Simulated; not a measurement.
## Br_O in SrO (Fm-3m), charge −1

Wanted: the geometry of Br_O at charge −1 in SrO (Fm-3m), and the states that it brings. We take a cell of 54 host atoms with 1 O taken out and 1 Br put in.

Method: plane-wave PAW DFT, r2SCAN; relaxation and single points of a defect supercell at fixed charge in a uniform background.

### 1. Set-up

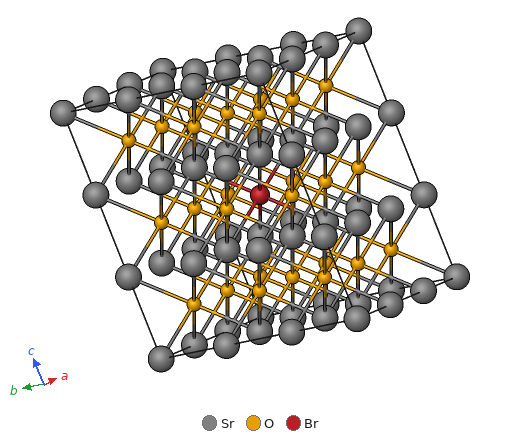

The cell as given, from a free direction (strontium grey, oxygen orange, bromine red). Bonds to atoms that aren't drawn are left out. Some periodic images of atoms are drawn too.

The cell holds 54 atoms: 27 Sr, 26 O and 1 Br. Its edges and angles: a = 10.947 Å, b = 10.947 Å, c = 10.947 Å, α = 60.0°, β = 60.0°, γ = 60.0°. It derives from SrO (space group Fm-3m). Nearest the centre at fractional (0.667, 0.667, 0.333): Br52 at 0.00 Å, Sr27 at 2.58 Å, Sr33 at 2.58 Å, Sr31 at 2.58 Å, Sr43 at 2.58 Å, Sr45 at 2.58 Å, Sr49 at 2.58 Å, O46 at 3.65 Å. The cell carries charge −1.

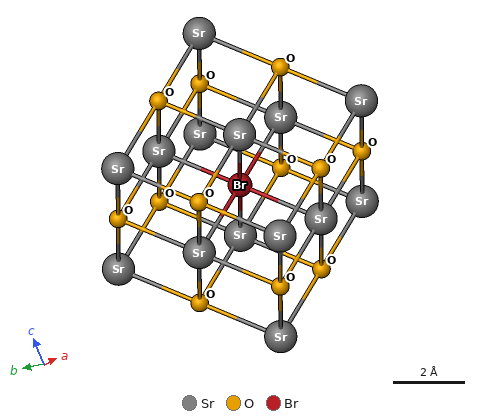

The atoms within 5 Å of the centre.

As a file:

```xyz
54
Lattice="0.0000 7.7404 7.7404 7.7404 0.0000 7.7404 7.7404 7.7404 0.0000" Properties=species:S:1:pos:R:3 pbc="T T T"
Sr    2.5801    2.5801    2.5801
O     0.0000    0.0000    0.0000
Sr    5.1603    5.1603    2.5801
O     2.5801    2.5801    0.0000
Sr    7.7404    7.7404    2.5801
O     5.1603    5.1603    0.0000
Sr    5.1603    2.5801    5.1603
O     2.5801    0.0000    2.5801
Sr    7.7404    5.1603    5.1603
O     5.1603    2.5801    2.5801
Sr   10.3205    7.7404    5.1603
O     7.7404    5.1603    2.5801
Sr    7.7404    2.5801    7.7404
O     5.1603    0.0000    5.1603
Sr   10.3205    5.1603    7.7404
O     7.7404    2.5801    5.1603
Sr   12.9007    7.7404    7.7404
O    10.3205    5.1603    5.1603
Sr    2.5801    5.1603    5.1603
O     0.0000    2.5801    2.5801
Sr    5.1603    7.7404    5.1603
O     2.5801    5.1603    2.5801
Sr    7.7404   10.3205    5.1603
O     5.1603    7.7404    2.5801
Sr    5.1603    5.1603    7.7404
O     2.5801    2.5801    5.1603
Sr    7.7404    7.7404    7.7404
O     5.1603    5.1603    5.1603
Sr   10.3205   10.3205    7.7404
O     7.7404    7.7404    5.1603
Sr    7.7404    5.1603   10.3205
O     5.1603    2.5801    7.7404
Sr   10.3205    7.7404   10.3205
O     7.7404    5.1603    7.7404
Sr   12.9007   10.3205   10.3205
O    10.3205    7.7404    7.7404
Sr    2.5801    7.7404    7.7404
O     0.0000    5.1603    5.1603
Sr    5.1603   10.3205    7.7404
O     2.5801    7.7404    5.1603
Sr    7.7404   12.9007    7.7404
O     5.1603   10.3205    5.1603
Sr    5.1603    7.7404   10.3205
O     2.5801    5.1603    7.7404
Sr    7.7404   10.3205   10.3205
O     5.1603    7.7404    7.7404
Sr   10.3205   12.9007   10.3205
O     7.7404   10.3205    7.7404
Sr    7.7404    7.7404   12.9007
O     5.1603    5.1603   10.3205
Sr   10.3205   10.3205   12.9007
Br    7.7404    7.7404   10.3205
Sr   12.9007   12.9007   12.9007
O    10.3205   10.3205   10.3205
```

Screening for the image-charge correction: ε∞ = 3.86, ε0 = 21.43, computed on the host (DFPT, PBEsol, on the r2SCAN cell), and a cell off the functional's own equilibrium shifts the ionic part.

The cell's shortest repeat is 10.9 Å.

The run is spin-polarised, with the moment locked to 2 μB.

### 2. Geometry, r2SCAN

Random displacements of about 0.05 Å break the site symmetry at the start, so that the relaxation can reach a distorted minimum if there is one. Forces are taken at one point at (¼, ¼, ¼). The cell holds 1 electron more than the neutral one, with a uniform background that keeps it neutral on the whole. The moment is locked at 2 μB to get this spin state; other moments, where tried, are runs of their own.

qm1_M2.relax/input.yaml

```yaml
crystal:
  lattice:
    - [0.0, 2.58013597, 2.58013597]
    - [2.58013597, 0.0, 2.58013597]
    - [2.58013597, 2.58013597, 0.0]
  atoms:
    - { symbol: Sr, position: [0.5, 0.5, 0.5] }
    - { symbol: O, position: [0.0, 0.0, 0.0] }
  supercell: [3, 3, 3]
  defects: [{ substitution: { at: 51, symbol: Br } }]
total_charge: -1
basis:
  ecutwfc: 500
  xc_grid: 2
hamiltonian:
  xc: r2scan
  pseudopotentials: { kind: paw, paw: { folder: soft_1 } }
kpoints:
  mp_grid: { grid: [1, 1, 1], shift: [0.25, 0.25, 0.25] }
magnetization:
  spin_polarized: true
  initial_magnetization: 2
  spin_locking: { lock_magnetization: hard }
scf:
  occupations: { method: fixed }
  max_iter: 80
output:
  forces: true
  charged_corrections: { epsilon: 3.86, static_epsilon: 21.43 }
relax:
  f_tol: 0.02
  max_steps: 80
  random_displacement: { amplitude: 0.05, seed: 1017 }
checkpoint:
  write: "../qm1_M2.relax.run"
  compress: false
  write_wavefunctions: true
  write_every: 100000
```

Launch:

```bash
> dft run input.yaml --threads 4 --pin off --max-ram 15073MiB --backend cpu --events-out ev --progress --plain --runs-dir out
```

Numbers of over 12 decimals in the logs are rounded to 6 here.

The program printed:

```text
[... repeated set-up lines and file paths are left out, and long positions are rounded to six places ...]
Warning: This run holds its total moment fixed (magnetization.spin_locking.lock_magnetization: hard) and mixes its density by anderson or broyden (scf.mixing.algorithm, typed or taken by auto). [...]
Engine: dft, aarch64-unknown-linux-gnu
Pseudopotentials: kind: paw
Pseudopotential: Sr, paw, valence charge 10, recommended cutoff 500 eV (meta_gga), soft_1/Sr.paw
Pseudopotential: O, paw, valence charge 6, recommended cutoff 500 eV (meta_gga), soft_1/O.paw
Pseudopotential: Br, paw, valence charge 7, recommended cutoff 500 eV (meta_gga), soft_1/Br.paw
Functional definition: r2SCAN
  parameter k0 = 0.174
  parameter k1 = 0.065
  parameter a1 = 4.9479
  exchange = r2scan_x(k0 = k0, k1 = k1, a1 = a1)
  correlation = r2scan_c
Crystal: 54 atoms, lattice volume = 927.516 Å³
Basis set: ecut = 500 eV, 23505 PW (Γ), exchange–correlation on 160×160×160 points (8 copies of the dense FFT grid, shifted against one another)
Bands: 272, of which v1, the nominal top of the filled ones, is band 217 counted from 1 (216 counted from 0)
Symmetry: 1 space group operations
k-points: 1
Non-local potential: Sr, projectors of the file, l = 0: 3, l = 1: 2, l = 2: 2
Non-local potential: O, projectors of the file, l = 0: 2, l = 1: 2, l = 2: 1
Non-local potential: Br, projectors of the file, l = 0: 2, l = 1: 2, l = 2: 2
PAW form: soft (Blöchl's): semilocal exchange-correlation on the pseudo side does not see the compensation charge
PAW frozen core: Sr, regenerated for the run's functional (the file was generated under x = pbe(κ = 0.804, μ = 0.219515), c = pbe(β = 0.066725))
PAW frozen core: O, regenerated for the run's functional (the file was generated under x = pbe(κ = 0.804, μ = 0.219515), c = pbe(β = 0.066725))
PAW frozen core: Br, regenerated for the run's functional (the file was generated under x = pbe(κ = 0.804, μ = 0.219515), c = pbe(β = 0.066725))
PAW one-centre angular grid: Sr, 302 points (default); XC on 160 Gauss nodes
PAW one-centre angular grid: O, 302 points (default); XC on 160 Gauss nodes
PAW one-centre angular grid: Br, 302 points (default); XC on 160 Gauss nodes
Initial density: superposition of atomic densities (chi_scale 0.1, normalization cell, long waves kept (reshape's long-wave potential 0.07 eV rms))
Starting moments: Σ|m| = 2 μB on 54 of 54 sites
Initial wavefunctions: pseudopotential atomic-orbital guess
Functional: x = r2scan, c = r2scan; τ floored in thin density (d = 2e-4 eV/Å³)
SCF iter   1: F=—  HF=-113638.861766 eV  |F-HF|=—  |Δ(HF+E_count)|=         —  Δρ=4.00e-2 (↑4.00e-2 ↓3.87e-2)  dr2=4.51e1  dr2_τ=4.98e-1  dr2_m=4.32e-2  M=2.000 μB ∫|m|=2.010 μB  β_m=1.20  ethr=3.10e-3  ⟨swp⟩=13.0  Hψ=3353  notcnv=0  defer=104
preconditioner: auto → Resta (q_TF=auto, 2.404 Å⁻¹)  ε∞=3.2  [insulator: Δε(μ)=0.024 eV  Ē_g=16.054 eV  n_scr=228 (ndim 8)  ℏωp=23.8 eV  f_vac=0.000  ε∞_Penn≈3.2]
spin=Collinear: Resta preconditioning applied to the charge; magnetization (m = ρ↑ − ρ↓) channel mixes plain (no charge-response kernel on spin).
SCF iter   2: F=—  HF=-113635.750186 eV  |F-HF|=—  |Δ(HF+E_count)|=    3.11e0  Δρ=1.54e-2 (↑1.54e-2 ↓1.54e-2)  dr2=8.88e0  dr2_τ=1.91e-1  dr2_m=2.22e-3  M=2.000 μB ∫|m|=2.174 μB  β_m=1.20  ethr=3.10e-3  ⟨swp⟩=5.0  Hψ=965  notcnv=0  defer=104  κ⁻¹=1.0e0(r=1)
SCF iter   3: F=—  HF=-113636.156884 eV  |F-HF|=—  |Δ(HF+E_count)|=   4.07e-1  Δρ=9.96e-3 (↑9.96e-3 ↓9.80e-3)  dr2=4.24e0  dr2_τ=3.45e-2  dr2_m=3.82e-4  M=2.000 μB ∫|m|=2.157 μB  β_m=1.20  ethr=2.05e-3  ⟨swp⟩=2.0  Hψ=592  notcnv=0  defer=103  κ⁻¹=2.9e-2(r=2)
SCF iter   4: F=—  HF=-113637.411439 eV  |F-HF|=—  |Δ(HF+E_count)|=    1.25e0  Δρ=3.62e-3 (↑3.45e-3 ↓3.62e-3)  dr2=5.41e-1  dr2_τ=4.38e-3  dr2_m=9.41e-4  M=2.000 μB ∫|m|=2.124 μB  β_m=1.20  ethr=9.76e-4  ⟨swp⟩=3.5  Hψ=927  notcnv=0  defer=103  κ⁻¹=7.1e-3(r=3)
SCF iter   5: F=—  HF=-113637.496735 eV  |F-HF|=—  |Δ(HF+E_count)|=   8.53e-2  Δρ=1.92e-3 (↑1.92e-3 ↓1.84e-3)  dr2=9.46e-2  dr2_τ=1.37e-3  dr2_m=1.11e-4  M=2.000 μB ∫|m|=2.153 μB  β_m=1.20  ethr=1.25e-4  ⟨swp⟩=4.5  Hψ=982  notcnv=0  defer=106  κ⁻¹=6.7e-4(r=4)
SCF iter   6: F=—  HF=-113637.525841 eV  |F-HF|=—  |Δ(HF+E_count)|=   2.91e-2  Δρ=6.46e-4 (↑6.02e-4 ↓6.46e-4)  dr2=1.04e-2  dr2_τ=1.82e-4  dr2_m=2.03e-4  M=2.000 μB ∫|m|=2.181 μB  β_m=1.20  ethr=2.18e-5  ⟨swp⟩=4.5  Hψ=843  notcnv=0  defer=106  κ⁻¹=2.1e-4(r=5)
SCF iter   7: F=—  HF=-113637.530629 eV  |F-HF|=—  |Δ(HF+E_count)|=   4.79e-3  Δρ=2.47e-4 (↑2.26e-4 ↓2.47e-4)  dr2=1.70e-3  dr2_τ=3.50e-5  dr2_m=1.53e-5  M=2.000 μB ∫|m|=2.175 μB  β_m=1.20  ethr=2.40e-6  ⟨swp⟩=3.0  Hψ=1077  notcnv=0  defer=106  κ⁻¹=4.3e-5(r=6)
SCF iter   8: F=—  HF=-113637.533049 eV  |F-HF|=—  |Δ(HF+E_count)|=   2.42e-3  Δρ=1.32e-4 (↑1.32e-4 ↓1.30e-4)  dr2=3.90e-4  dr2_τ=1.08e-5  dr2_m=8.20e-6  M=2.000 μB ∫|m|=2.170 μB  β_m=1.20  ethr=3.92e-7  ⟨swp⟩=3.0  Hψ=931  notcnv=0  defer=106  κ⁻¹=1.1e-5(r=7)
SCF iter   9: F=—  HF=-113637.533259 eV  |F-HF|=—  |Δ(HF+E_count)|=   2.10e-4  Δρ=8.82e-5 (↑8.82e-5 ↓7.66e-5)  dr2=2.28e-4  dr2_τ=2.98e-6  dr2_m=2.47e-6  M=2.000 μB ∫|m|=2.170 μB  β_m=1.20  ethr=8.99e-8  ⟨swp⟩=3.0  Hψ=771  notcnv=0  defer=106  κ⁻¹=1.1e-6(r=8)
SCF iter  10: F=—  HF=-113637.533301 eV  |F-HF|=—  |Δ(HF+E_count)|=   4.16e-5  Δρ=5.83e-5 (↑5.83e-5 ↓5.43e-5)  dr2=1.14e-4  dr2_τ=1.55e-6  dr2_m=5.87e-7  M=2.000 μB ∫|m|=2.170 μB  β_m=1.20  ethr=5.26e-8  ⟨swp⟩=3.0  Hψ=771  notcnv=0  defer=106  κ⁻¹=3.4e-6(r=8)
SCF iter  11: F=—  HF=-113637.533320 eV  |F-HF|=—  |Δ(HF+E_count)|=   1.93e-5  Δρ=2.68e-5 (↑2.50e-5 ↓2.68e-5)  dr2=2.19e-5  dr2_τ=4.17e-7  dr2_m=3.11e-7  M=2.000 μB ∫|m|=2.169 μB  β_m=1.20  ethr=2.63e-8  ⟨swp⟩=3.5  Hψ=861  notcnv=0  defer=106  κ⁻¹=2.7e-6(r=8)
SCF iter  12: F=—  HF=-113637.533331 eV  |F-HF|=—  |Δ(HF+E_count)|=   1.07e-5  Δρ=1.10e-5 (↑1.10e-5 ↓1.09e-5)  dr2=2.89e-6  dr2_τ=6.12e-8  dr2_m=1.97e-7  M=2.000 μB ∫|m|=2.169 μB  β_m=1.20  ethr=2.30e-9  ⟨swp⟩=6.0  Hψ=1807  notcnv=0  κ⁻¹=9.0e-6(r=8)
SCF iter  13: F=—  HF=-113637.533332 eV  |F-HF|=—  |Δ(HF+E_count)|=   1.06e-6  Δρ=8.11e-6 (↑8.11e-6 ↓6.56e-6)  dr2=1.62e-6  dr2_τ=2.47e-8  dr2_m=6.33e-8  M=2.000 μB ∫|m|=2.169 μB  β_m=1.20  ethr=6.67e-10  ⟨swp⟩=5.5  Hψ=1480  notcnv=0  κ⁻¹=4.9e-6(r=8)
SCF iter  14: F=-113637.533333 eV  HF=-113637.533333 eV  |F-HF|=1.76e-7  |Δ(HF+E_count)|=   8.21e-7  Δρ=3.18e-6 (↑3.18e-6 ↓3.05e-6)  dr2=2.59e-7  dr2_τ=4.97e-9  dr2_m=1.33e-8  M=2.000 μB ∫|m|=2.169 μB  ethr=3.74e-10  ⟨swp⟩=5.5  Hψ=1508  notcnv=0
SCF 1 converged in 14 iterations: F = -113637.533333 eV  dr2 = 2.59e-7
[...]
SCF iter   2: F=—  HF=-113640.578728 eV  |F-HF|=—  |Δ(HF+E_count)|=   1.63e-3  Δρ=1.10e-4 (↑1.09e-4 ↓1.10e-4)  dr2=4.26e-4  dr2_τ=5.51e-6  dr2_m=1.43e-7  M=2.000 μB ∫|m|=2.275 μB  β_m=1.20  ethr=3.01e-7  ⟨swp⟩=2.0  Hψ=1017  notcnv=0  defer=105  κ⁻¹=1.0e0(r=1)
SCF iter   3: F=—  HF=-113640.578621 eV  |F-HF|=—  |Δ(HF+E_count)|=   1.08e-4  Δρ=6.35e-5 (↑6.33e-5 ↓6.35e-5)  dr2=1.27e-4  dr2_τ=1.36e-6  dr2_m=1.76e-8  M=2.000 μB ∫|m|=2.275 μB  β_m=1.20  ethr=9.81e-8  ⟨swp⟩=2.5  Hψ=775  notcnv=0  defer=103  κ⁻¹=3.3e-2(r=2)
SCF iter   4: F=—  HF=-113640.578627 eV  |F-HF|=—  |Δ(HF+E_count)|=   6.78e-6  Δρ=2.16e-5 (↑2.13e-5 ↓2.16e-5)  dr2=1.23e-5  dr2_τ=2.47e-7  dr2_m=1.38e-8  M=2.000 μB ∫|m|=2.275 μB  β_m=1.20  ethr=2.93e-8  ⟨swp⟩=2.0  Hψ=773  notcnv=0  defer=97  κ⁻¹=2.4e-3(r=3)
SCF iter   5: F=—  HF=-113640.580365 eV  |F-HF|=—  |Δ(HF+E_count)|=   1.74e-3  Δρ=1.10e-5 (↑1.09e-5 ↓1.10e-5)  dr2=3.91e-6  dr2_τ=5.05e-8  dr2_m=1.65e-9  M=2.000 μB ∫|m|=2.275 μB  β_m=1.20  ethr=2.83e-9  ⟨swp⟩=2.0  Hψ=784  notcnv=0  defer=95  κ⁻¹=2.3e-4(r=4)
SCF iter   6: F=—  HF=-113640.580365 eV  |F-HF|=—  |Δ(HF+E_count)|=   1.35e-7  Δρ=2.53e-6 (↑2.39e-6 ↓2.53e-6)  dr2=2.32e-7  dr2_τ=3.59e-9  dr2_m=5.49e-9  M=2.000 μB ∫|m|=2.275 μB  β_m=1.20  ethr=9.00e-10  ⟨swp⟩=2.5  Hψ=754  notcnv=0  defer=95  κ⁻¹=2.6e-5(r=5)
SCF iter   7: F=-113640.580365 eV  HF=-113640.580365 eV  |F-HF|=5.75e-9  |Δ(HF+E_count)|=   4.25e-9  Δρ=2.01e-6 (↑2.01e-6 ↓1.96e-6)  dr2=8.53e-8  dr2_τ=1.69e-9  dr2_m=3.30e-10  M=2.000 μB ∫|m|=2.275 μB  ethr=2.30e-11  ⟨swp⟩=4.5  Hψ=1748  notcnv=0
SCF 6 converged in 7 iterations: F = -113640.580365 eV  dr2 = 8.53e-8
relax step   6: F+E_penalty+E_count = -113640.58036490 eV  Δ(F+E_penalty+E_count) = -1.423e-3 eV  max|allowed force component| = 5.062e-3 eV/Å  Δτ_max = 0.0062 Å  (7 SCF iters, accepted)
NSCF: frozen V_eff on 1 k-points
the band table was solved once a step of the walk had ended and its energy, with any forces and stress, was formed, with the checks that follow a solve (2904 applications of the Hamiltonian). They found nothing against the state; [...]
iter 1 solved again at ethr=1.97e-11 eV; its pass at ethr=3.10e-3 eV (dr2=8.53e-8 eV) is discarded
SCF iter   1: F=—  HF=-113640.580365 eV  |F-HF|=—  |Δ(HF+E_count)|=         —  Δρ=2.01e-6 (↑2.01e-6 ↓1.96e-6)  dr2=8.53e-8  dr2_τ=1.69e-9  dr2_m=3.30e-10  M=2.000 μB ∫|m|=2.275 μB  β_m=1.20  ethr=1.97e-11  ⟨swp⟩=1.0  Hψ=1510  notcnv=0
SCF iter   2: F=-113640.580365 eV  HF=-113640.580365 eV  |F-HF|=7.92e-9  |Δ(HF+E_count)|=   7.55e-9  Δρ=1.45e-6 (↑1.44e-6 ↓1.45e-6)  dr2=4.73e-8  dr2_τ=8.67e-10  dr2_m=2.09e-11  M=2.000 μB ∫|m|=2.275 μB  ethr=1.96e-11  ⟨swp⟩=3.0  Hψ=1230  notcnv=0
SCF 7 converged in 2 iterations: F = -113640.580365 eV  dr2 = 4.73e-8
NSCF: frozen V_eff on 1 k-points
the band table was solved once a step of the walk had ended and its energy, with any forces and stress, was formed, with the checks that follow a solve (1945 applications of the Hamiltonian). They found nothing against the state; [...]
SCF converged after 2 iterations
Stability not checked: this state was not tested for a lower state beside it, because the mixer in use, unlike msr1, does not test its closes by its own steps (another_mixer; see scf.mixing.algorithm and scf.lower_state_search)
Magnetization: 2.0000 μB (218.0000 up, 216.0000 down)
Absolute magnetization: 2.2633 μB (∫|ρ↑−ρ↓|, with the PAW one-centre terms)
Spin contamination: 0.0011 ħ² per cell (⟨S²⟩ above its minimum at these occupations)
Per-site moments (μB) at R_I (Å): [(0.019086, 1.058933), (-0.00236203, 0.983558), (0.019102, 1.058969), [... 51 left out ...]
Free energy (F): -113640.580365 eV
Harris-Foulkes:  -113640.580365 eV  (|F-HF|=7.92e-9)
Internal energy: -113640.580365 eV  (E = F + TS)
E sigma→0 (E₀):  -113640.580365 eV
Fermi energy:    11.767962 (↑ 11.767962, ↓ 7.621345) eV
--- Per-component energies (eV) ---
  E_band       = -1831.936520
  E_kinetic    = 10954.627043
  E_local      = -23743.568837  (includes V_loc(G=0)·N_el)
  E_nonlocal   = 7673.618265
  E_hartree    = 6340.387904
  E_xc         = -6557.156305
  E_vxc        = -7485.189085  (∫ρ·V_xc dr)
  E_paw        = -79833.051531  (= ΣΔE_a)
  E_vpaw       = -2337.772662  (= ΣTr[D̂ρ^β])
  E_aug_tail   = 0.007230  (compensation charges beyond the density's cutoff)
  E_vtau       = 425.565478  (kinetic-family band-sum trace: ∫τ·v_τ [+ j·A + Jᵃ·Aᵃ] dr)
  E_ewald      = -28470.512494
  E_core_change = -4.931640  (= ΣΔE_core)
  E_smearing   = -0.000000  (= −TS)
  E_closure    = 0.000000  (closes the sum)
  E_deformation_potential = -18.773295  (in the stress; not in F)
  Σ components = -113640.580365   (vs F -113640.580365, Δ=0.00e0)
--- Forces (eV/Å), atoms counted from 1 ---
  atom   1  Sr     0.00058973     0.00084734     0.00025451
  atom   2  O      0.00187674     0.00000503    -0.00380278
  [... 24 atoms left out ...]
  atom  27  Sr     0.00279217    -0.00169321    -0.00021461
  [... 3 atoms left out ...]
  atom  31  Sr     0.00060013    -0.00122611    -0.00315273
  [... 1 atom left out ...]
  atom  33  Sr    -0.00150215     0.00014979    -0.00099185
  [... 2 atoms left out ...]
  atom  36  O      0.00151893     0.00034332    -0.00282193
  [... 6 atoms left out ...]
  atom  43  Sr     0.00168881     0.00008022     0.00252799
  [... 1 atom left out ...]
  atom  45  Sr    -0.00033783     0.00071196     0.00110439
  [... 2 atoms left out ...]
  atom  48  O      0.00010576    -0.00014142     0.00068863
  atom  49  Sr    -0.00186586     0.00239369     0.00224122
  [... 2 atoms left out ...]
  atom  52  Br     0.00035109     0.00137841    -0.00114659
  [... 1 atom left out ...]
  atom  54  O      0.00124567     0.00099065     0.00016565
  max |Σ_I F_I| component: 7.20e-3 eV/Å
--- Charged-cell corrections in eV (Makov–Payne, q = -1.000 e, ε = 21.430) ---
  F (periodic)     = -113640.580365  (uncorrected; the corrections below are reported, never added to it)
  E_corr1          = +0.099502  (monopole, q²α_M/2εL)
  F Makov-Payne    = -113640.480863  (F + E_corr1; no measured alignment; for a localised charge, not one spread in a band: unchecked)
  no potential alignment in this run, which stands beside a crystal: run the host's input off dft write-host-input, and read the two finished runs by dft place-levels (neither reads a slab, a wire or a sheet, whose cell leaves a vacuum)
--- Band table (eV) ---
  k-point 0 ↑: bands = ["-25.7131", "-25.6805", "-25.6738", "-25.6732", [... 264 left out ...] "15.6779", "15.8149", "16.0295", "16.0475"]
  k-point 0 ↓: bands = ["-25.6882", "-25.6553", "-25.6485", "-25.6479", [... 264 left out ...] "15.7345", "15.8752", "16.0913", "16.1341"]
--- Relaxed structure (6 steps of the walk, 6 accepted, 0 SCFs on fresh bases) ---
  F+E_penalty+E_count = -113640.58036490 eV   max|allowed force component| = 5.062e-3 eV/Å
  atoms:
    - { symbol: Sr, position: [0.166704, 0.166566, 0.168570] }
    - { symbol: O, position: [0.004056, 0.003885, -0.003396] }
    [... 24 atoms left out ...]
    - { symbol: Sr, position: [0.484232, 0.483956, 0.517274] }
    [... 3 atoms left out ...]
    - { symbol: Sr, position: [0.484213, 0.850545, 0.150756] }
    [... 1 atom left out ...]
    - { symbol: Sr, position: [0.483542, 0.849945, 0.516683] }
    [... 2 atoms left out ...]
    - { symbol: O, position: [0.333168, 0.666996, 0.667661] }
    [... 6 atoms left out ...]
    - { symbol: Sr, position: [0.850595, 0.483969, 0.150842] }
    [... 1 atom left out ...]
    - { symbol: Sr, position: [0.849994, 0.483392, 0.516723] }
    [... 2 atoms left out ...]
    - { symbol: O, position: [0.667111, 0.332932, 0.667752] }
    - { symbol: Sr, position: [0.849934, 0.849964, 0.150212] }
    [... 2 atoms left out ...]
    - { symbol: Br, position: [0.667083, 0.666973, 0.333738] }
    [... 1 atom left out ...]
    - { symbol: O, position: [0.667763, 0.667622, 0.666742] }
```

The job ended after 4.6 min (4 threads of Arm Neoverse V2, shared host; peak memory 3.8 GiB).

(Continued in part 2 of 2.)

[Logs are printed without paths, hosts, clocks, repeated set-up lines and the standing remarks that a program may print on its own settings, such as how far it seeks lower states.]

[Hosts, paths, dates, database ids (printed as entryN), source tags and the programs' standing remarks are cut or masked in the printed files.]

[A defect's name tells the site on which it was built; relaxed atoms can leave that site.]

[For some hosts the program warned that the k-mesh of the response run may be too coarse for force constants and the static dielectric constant; such warnings are not shown here.]
